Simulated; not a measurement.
# H_i in GaP: formation energy and charge states

An H interstitial, placed behind a P atom, on its antibonding side (H_i) in GaP (F4̄3m), in a supercell of 54 atoms. The total energies were computed with r²SCAN. Formation energies are given with chemical potentials of the pure elements. The solid line is the lowest formation energy, dotted lines continue each charge state, and the slope is the charge.

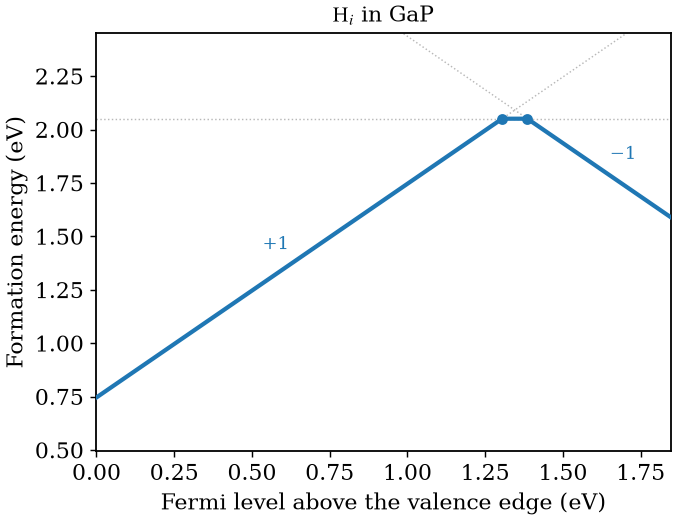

## Read from the plot

1. Which charge state is the lowest with the Fermi level 1.5 eV above the valence edge, and what does the defect cost there?
2. Where is the level ε(0/−1)?

## Answers

1. −1, at 1.94 eV.
2. 1.39 eV above the valence edge, which is 0.46 eV below the conduction edge.

Charge states from +1 to −1 were run. Only this site was run; in some charge states another one may be lower. The corrections for finite cell size reach 0.17 eV. The gap is 1.85 eV in r²SCAN, as a rule still less than the measured one. H is taken from the pure element. If one of its compounds is more stable under these conditions, the defect costs more, by the same amount in every charge state.

Measured cost of this study's runs, whether or not they are used above, all on 4 threads of Arm Neoverse V1, shared host:

| run | level | formula | atoms | charge | k-mesh | cutoff | runs | wall time |
| --- | --- | --- | --- | --- | --- | --- | --- | --- |
| relaxation of atoms | r2SCAN | Ga27P27H | 55 | -1 | 2×2×2 | 500 eV | 1 | 10 min |
| relaxation of atoms | r2SCAN, spin-polarised | Ga27P27H | 55 | 0 | 2×2×2 | 500 eV | 1 | 22 min |
| relaxation of atoms | r2SCAN | Ga27P27H | 55 | +1 | 2×2×2 | 500 eV | 1 | 18 min |
| relaxation of atoms | r2SCAN, spin-polarised | Ga27P27H | 55 | -1 | 2×2×2 | 500 eV | 1 | 22 min |
| relaxation of atoms | r2SCAN | GaP | 2 | 0 | 6×6×6 | 500 eV | 1 | 2.3 s |
| SCF, from a saved state | r2SCAN | Ga27P27H | 55 | -1 | 2×2×2 | 500 eV | 1 | 1.8 min |
| SCF, from a saved state | r2SCAN, spin-polarised | Ga27P27H | 55 | 0 | 2×2×2 | 500 eV | 3 | 6.5 to 7.3 min each |
| SCF and fields at the nuclei, from a saved state | r2SCAN, spin-polarised | Ga27P27H | 55 | 0 | 2×2×2 | 500 eV | 1 | 3.4 min |
| SCF, from a saved state | r2SCAN | Ga27P27H | 55 | +1 | 2×2×2 | 500 eV | 1 | 1.8 min |
| SCF and fields at the nuclei, from a saved state | r2SCAN, spin-polarised | Ga27P27H | 55 | -1 | 2×2×2 | 500 eV | 1 | 3.5 min |
| SCF and bands | r2SCAN | GaP | 2 | 0 | 6×6×6 | 500 eV | 1 | 3.6 s |
| place-levels (post-processing) | r2SCAN | Ga27P27H | 55 | 0 | – | – | 1 | 0.44 s |

Each time is that of one step. Some steps read the files of earlier runs, which need not all be listed here.
